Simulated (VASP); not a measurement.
# TiPb3: a set of VASP runs, part 4 of 4

How do the results for TiPb3 move with the method? The cell is invented: it takes the structure of COD entry 1537623, Pb (space group 194 there), with some of its atoms replaced by other elements, volume scaled by an estimate. It may not be a known or stable phase. Left out of this account: 1 further run (bands with r2SCAN + SOC: it ended without a result to show).

VASP 6.6.1, plane waves and PAW; the level of theory is named at each step.

Still holding for the runs below: The k-mesh is coarse for a metal.

So far, pressure (GPa): step 2 (relaxation of the start cell, PBE) -0.0204; step 3 (second relaxation, PBE) 0.0550; step 7 (self-consistent run (PBE + SOC, through ASE)) 0.328.

### 8. Self-consistent run (PBE, atoms displaced, through ASE), changed input

This step: PBE, spin-polarised from a ferromagnetic start; plane waves and PAW (Pb, Ti); invented cell (VASP 6.6.1).

A single point gives energy, forces and stress at these settings. Some settings are moved from the usual, to see what they do.

Contents of run.py:

```python
import numpy as np
from ase.calculators.vasp import Vasp
from ase import Atoms
from ase.dft.bandgap import bandgap

atoms = Atoms(['Pb', 'Pb', 'Pb', 'Ti'],
              cell=[[3.39679843, -0.0, 0.0], [-1.69839972, 2.94171413, 0.0], [0.0, 0.0, 10.76158517]],
              scaled_positions=[[0.018885, -0.004246, 0.003453], [0.328, 0.673929, 0.719676], [0.342255, 0.671116, 0.274968], [-0.022644, -0.031075, 0.505042]],
              pbc=True)

calc = Vasp(
    xc='pbe',
    pp='PBE',
    prec='Accurate',
    encut=400,
    ediff=1e-06,
    nelm=100,
    ismear=-1,
    sigma=0.1,
    lreal=False,
    algo='VeryFast',
    ispin=2,
    lmaxmix=4,
    lorbit=11,
    lwave=False,
    lcharg=False,
    kpar=2,
    isif=2,
    nbands=12,
    pp_version='64',
    setups={'Pb': '', 'Ti': ''},
    kpts=(7, 7, 2),
    gamma=True,
    txt='vasp.out',
    magmom=[0.0, 0.0, 0.0, 1.0],
)
atoms.calc = calc

print("energy (eV):", round(atoms.get_potential_energy(), 6))
print("Fermi level (eV):", round(calc.get_fermi_level(), 4))
print("forces (eV/A):")
print(np.round(atoms.get_forces(), 4))
print("stress (GPa, Voigt, tension positive):", np.round(atoms.get_stress() * 160.21766, 3))
print("magnetic moment (muB):", round(atoms.get_magnetic_moment(), 3))
gap, p1, p2 = bandgap(calc, direct=False)
print("gap on the mesh (eV):", round(gap, 4))
```

PAW data sets: Pb and Ti (PBE family, release 64).

Command:

```console
export ASE_VASP_COMMAND="mpirun -np 2 vasp_std"
python run.py
```

Log:

```text
energy (eV): -17.728459
Fermi level (eV): 4.7075
forces (eV/A):
[[ 0.0149  0.0161 -0.1728]
 [ 0.0082 -0.0477  0.1645]
 [-0.0157 -0.0293  0.4685]
 [-0.0073  0.0609 -0.4603]]
stress (GPa, Voigt, tension positive): [ 0.03   0.318 -0.231  0.036 -0.045  0.017]
magnetic moment (muB): 0.007
gap on the mesh (eV): 0.0
```

It took 43 s on 2 MPI ranks of Intel Xeon 6975P-C (Granite Rapids), shared host; peak memory 0.52 GiB; 84 s of CPU time.

The INCAR that ASE wrote:

```
ENCUT = 400.000000
SIGMA = 0.100000
EDIFF = 1.00e-06
ALGO = VeryFast
GGA = PE
PREC = Accurate
ISIF = 2
ISMEAR = -1
ISPIN = 2
KPAR = 2
LMAXMIX = 4
LORBIT = 11
NBANDS = 12
NELM = 100
MAGMOM = 3*0.0000 1*1.0000
LCHARG = .FALSE.
LWAVE = .FALSE.
LREAL = .FALSE.
```

ASE turned this into the KPOINTS:

```
KPOINTS created by Atomic Simulation Environment
0
Gamma
7 7 2
0 0 0
```

VASP's own log, vasp.out:

```text
[... set-up lines as in an earlier step ...]
 entering main loop
       N       E                     dE             d eps       ncg     rms          rms(c)
RMM:   1     0.733567211688E+02    0.73357E+02   -0.31045E+03  1200   0.690E+02
RMM:   2     0.440228608631E+01   -0.68954E+02   -0.66985E+02  1200   0.164E+02
RMM:   3    -0.107029593947E+02   -0.15105E+02   -0.14854E+02  1200   0.597E+01
RMM:   4    -0.153775457931E+02   -0.46746E+01   -0.39137E+01  1200   0.416E+01
RMM:   5    -0.173598009828E+02   -0.19823E+01   -0.16361E+01  1200   0.251E+01
RMM:   6    -0.182917417305E+02   -0.93194E+00   -0.79133E+00  1200   0.204E+01
RMM:   7    -0.187644819719E+02   -0.47274E+00   -0.43201E+00  1200   0.124E+01
RMM:   8    -0.190446214537E+02   -0.28014E+00   -0.24296E+00  1200   0.106E+01
RMM:   9    -0.193428781239E+02   -0.29826E+00   -0.28086E+00  3535   0.624E+00
RMM:  10    -0.193942885505E+02   -0.51410E-01   -0.39265E-01  3462   0.131E+00
RMM:  11    -0.194030838886E+02   -0.87953E-02   -0.74887E-02  3532   0.609E-01
RMM:  12    -0.194050242158E+02   -0.19403E-02   -0.17836E-02  3425   0.240E-01    0.130E+01
RMM:  13    -0.200519274416E+02   -0.64690E+00   -0.26295E+01  4776   0.283E+01    0.948E+00
RMM:  14    -0.180911432750E+02    0.19608E+01   -0.90853E+00  4502   0.158E+01    0.630E+00
RMM:  15    -0.177965905412E+02    0.29455E+00   -0.89795E-01  4390   0.624E+00    0.158E+00
RMM:  16    -0.177920612929E+02    0.45292E-02   -0.36769E-02  3282   0.800E-01    0.763E-01
RMM:  17    -0.177938706361E+02   -0.18093E-02   -0.88383E-03  3127   0.446E-01    0.404E-01
RMM:  18    -0.177934567523E+02    0.41388E-03   -0.27607E-03  3326   0.241E-01    0.139E-01
RMM:  19    -0.177938808923E+02   -0.42414E-03   -0.93891E-04  3240   0.121E-01    0.122E-01
RMM:  20    -0.177941311494E+02   -0.25026E-03   -0.47160E-04  3244   0.760E-02    0.976E-02
RMM:  21    -0.177945071266E+02   -0.37598E-03   -0.45866E-04  3265   0.753E-02    0.876E-02
RMM:  22    -0.177948460505E+02   -0.33892E-03   -0.51220E-04  3408   0.805E-02    0.731E-02
RMM:  23    -0.177953430379E+02   -0.49699E-03   -0.14753E-03  3899   0.140E-01    0.482E-02
RMM:  24    -0.177956888593E+02   -0.34582E-03   -0.19751E-03  3958   0.162E-01    0.323E-02
RMM:  25    -0.177957877984E+02   -0.98939E-04   -0.49802E-04  3462   0.798E-02    0.272E-02
RMM:  26    -0.177959051007E+02   -0.11730E-03   -0.12138E-03  3858   0.133E-01    0.154E-02
RMM:  27    -0.177959474820E+02   -0.42381E-04   -0.45739E-04  3477   0.782E-02    0.907E-03
RMM:  28    -0.177959734246E+02   -0.25943E-04   -0.40286E-04  3494   0.755E-02    0.444E-03
RMM:  29    -0.177959826028E+02   -0.91782E-05   -0.11392E-04  3268   0.383E-02    0.454E-03
RMM:  30    -0.177959871778E+02   -0.45750E-05   -0.73620E-05  3219   0.318E-02    0.174E-03
RMM:  31    -0.177959896167E+02   -0.24389E-05   -0.27228E-05  2922   0.161E-02    0.227E-03
RMM:  32    -0.177959906463E+02   -0.10297E-05   -0.10571E-05  2619   0.104E-02    0.102E-03
RMM:  33    -0.177959915084E+02   -0.86207E-06   -0.10362E-05  2517   0.859E-03    0.605E-04
RMM:  34    -0.177959920178E+02   -0.50940E-06   -0.54243E-06  1951   0.566E-03
   1 F= -.17795992E+02 E0= -.17728459E+02  d E =-.135065E+00  mag=     0.0062
```

Parts of OUTCAR (step 8):

```text
   k-points           NKPTS =     50   k-points in BZ     NKDIM =     50   number of bands    NBANDS=     12

   NELECT =      16.0000    total number of electrons

 E-fermi :   4.7075

 spin component 1
 k-point     1 :       0.0000    0.0000    0.0000
  band No.  band energies     occupation
    ...
      2      -5.9042      1.00000
      3      -5.0721      1.00000
      4       1.1366      1.00000
      5       1.1449      1.00000
      6       4.5314      0.85331
      7       5.2061      0.00679
      8       5.2239      0.00569
      9       5.8443      0.00001
     10       5.9064      0.00001
     11       7.4061      0.00000
    ...

 k-point     2 :       0.1429    0.0000    0.0000
  band No.  band energies     occupation
    ...
      2      -5.5470      1.00000
      3      -4.7156      1.00000
      4       1.4841      1.00000
      5       1.5267      1.00000
      6       4.6738      0.58344
      7       4.9456      0.08461
      8       5.4198      0.00081
      9       5.6232      0.00011
     10       5.7997      0.00002
     11       7.6416      0.00000
    ...

  Total       -0.0201569     -0.2132682      0.1550256     -0.0111814     -0.0243683      0.0300686
  in kB       -0.3003219     -3.1775346      2.3097639     -0.1665948     -0.3630696      0.4479987
  external PRESSURE =      -0.3893642 kB  Pullay stress =       0.0000000 kB

 POSITION                                       TOTAL-FORCE (eV/Angst)
 -----------------------------------------------------------------------------------
     -1.62704      2.92922      0.03716         0.014858      0.016105     -0.172770
     -0.03045      1.98251      7.74485         0.008189     -0.047684      0.164540
      0.02275      1.97423      2.95909        -0.015731     -0.029317      0.468515
      1.67426      2.85030      5.43505        -0.007315      0.060896     -0.460285
 -----------------------------------------------------------------------------------
    total drift:                                0.000115      0.000136     -0.000018

  FREE ENERGIE OF THE ION-ELECTRON SYSTEM (eV)
  ---------------------------------------------------
  free  energy   TOTEN  =       -17.7959920178 eV

  energy  without entropy=      -17.6609269070  energy(sigma->0) =      -17.72845946

 magnetization (x)
# of ion       s       p       d       tot
------------------------------------------
    1        0.000  -0.000  -0.000  -0.000
    2        0.000   0.000   0.000   0.000
    3        0.000   0.000   0.000   0.000
    4        0.000   0.000   0.006   0.006
--------------------------------------------------
tot          0.000   0.000   0.006   0.006

[... 2 parts as in an earlier step ...]

[... 19 further parts left out ...]
```

ALGO acts on the way to self-consistency or on speed; a fully converged result doesn't depend on them, though slow mixing can meet EDIFF with the stress still off. The data sets Pb and Ti keep the semicore shell frozen, which is cheaper and a little less accurate.

Numbers from this step:

```
SCF cycles                                        : 34
electrons                                         : 16
bands                                             : 12
symmetry operations                               : 1
free energy (TOTEN)                               : -17.80 eV
energy at zero smearing                           : -17.73 eV
Fermi energy                                      : 4.707 eV
pressure                                          : -0.03894 GPa
moment of the cell, from the last line of the log : 0.0062 μB
```

Spin moment in the PAW sphere by atom:

| atom | spin moment in the PAW sphere (μB) |
| --- | --- |
| Pb1 | 0.0000 |
| Pb2 | 0.0000 |
| Pb3 | 0.0000 |
| Ti4 | 0.0060 |

Force by atom:

| atom | x (eV/Å) | y (eV/Å) | z (eV/Å) | size |
| --- | --- | --- | --- | --- |
| Pb1 | 0.015 | 0.016 | -0.173 | 0.174 |
| Pb2 | 0.008 | -0.048 | 0.165 | 0.172 |
| Pb3 | -0.016 | -0.029 | 0.469 | 0.470 |
| Ti4 | -0.007 | 0.061 | -0.460 | 0.464 |

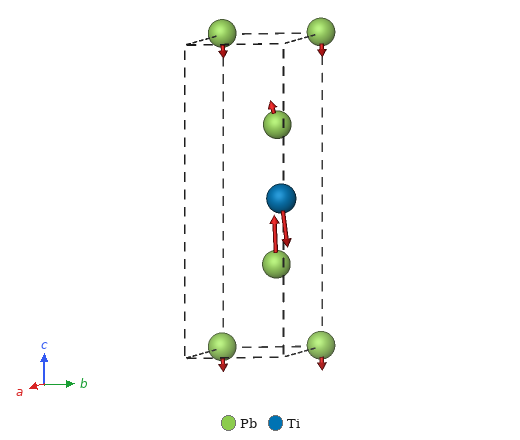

Force as arrows, the longest 0.470 eV/Å. Some periodic images of atoms are drawn too.

The pressure is -0.04 GPa and the largest force 0.470 eV/Å, so the cell is not at a minimum at these settings.

### 9. Outcome

```yaml
relaxed_volume_pbe_7x7x2_mesh: 26.88 Å³/atom
relaxed_conventional_cell_a_b_c_pbe_7x7x2_mesh: 3.397, 3.397, 10.762 Å; angles 90.0, 90.0, 120.0°
space_group_after_relaxing_within_0p02_a_held_by_the_run_pbe_7x7x2_mesh: P-6m2 (No. 187)
pressure_pbe_7x7x2_mesh: 0.0549 GPa
pressure_pbe_soc_5x5x2_mesh_ferromagnetic_start: 0.328 GPa (xx, yy, zz: 0.98, 0.98, -0.98)
largest_site_moment_pbe_soc_5x5x2_mesh_ferromagnetic_start: 0.556 μB on Ti4
```

**Reading.** Relaxation of the start cell: The cell grew by 2.3 % in volume. From the first step to the last the energy fell by 0.499 eV, and the largest move was 0.33 Å (Pb2 and 1 other atom alike). Self-consistent run (PBE + SOC, through ASE): Of the spin moment in the PAW sphere by atom, the largest in size is 0.556 μB, on Ti4. Self-consistent run (PBE + SOC, through ASE): Of the orbital moment by atom, the largest in size is 0.0080 μB, on Ti4. Self-consistent run (PBE + SOC, through ASE): Of the on-site spin-orbit energy by atom, the largest in size is -1.16 eV, on Pb1; means by element: Pb -1.12, Ti -0.01. Self-consistent run (PBE, atoms displaced, through ASE), changed input: Of the spin moment in the PAW sphere by atom, the largest in size is 0.0060 μB, on Ti4. The k-sampling is coarse for a metal, so the Fermi level, moments, pressures and the shape of the cell carry errors. No search among competing phases was made. All values are for a static lattice at zero temperature.

[Lines on the potential files, build, host, timing and source positions are cut from VASP's logs without a mark.]

[Logs are printed without paths, hosts, clocks, repeated set-up lines and the standing remarks that a program may print on its own settings, such as how far it seeks lower states.]

[Hosts, paths, dates, database ids (printed as entryN), source tags and the programs' standing remarks are cut or masked in the printed files.]

[A measured line is paired with the nearest computed mode of its activity, which favours agreement.]

[In band tables of VASP the shares of atoms and orbitals are scaled to a sum of 1 inside the atoms' spheres.]
